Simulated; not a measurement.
# 1T-MgBr₂ monolayer compressed by 1 %: projected density of states

1T-MgBr₂ monolayer compressed by 1 %; a = 3.772 Å in the plane. Computed with PBEsol (a plane-wave cutoff of 420 eV and 12 × 12 × 1 k-points). The curves are smoothed (Gaussian, σ = 0.1 eV). Zero is the top of the valence band. Much of the empty weight without a curve is what the projection leaves unassigned; the run counts them as Mg 3p, though other empty shells have a part in them.

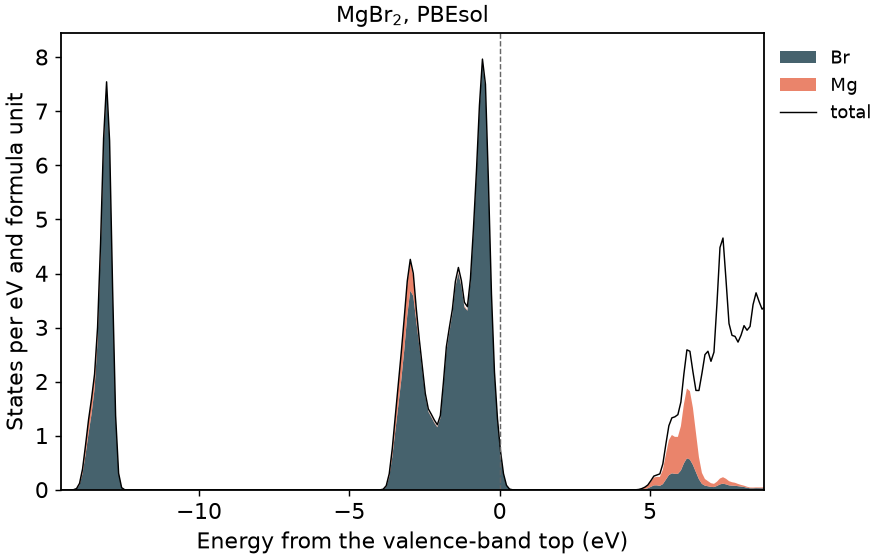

The uppermost 1 eV of the filled states is Br 4p alone. The gap is 4.9 eV wide. Two groups of filled states stand apart in the plot, 9.1 eV from each other: 12 electrons per formula unit between −3.7 and 0.0 eV (Br 4p leads) and 4 electrons per formula unit between −14.0 and −12.8 eV (Br 4s leads). The tallest filled peak in the plot stands near −0.6 eV and is Br 4p alone.

PBEsol as a rule gives too small a gap.

Cost of the run (SCF, states at listed k-points and DOS, PBEsol, MgBr2, 3 atoms, k-mesh 12×12×1, cutoff 420 eV): 13 s of wall time on 4 threads of Intel Xeon at 2.50GHz (Skylake/Cascade Lake), shared host.
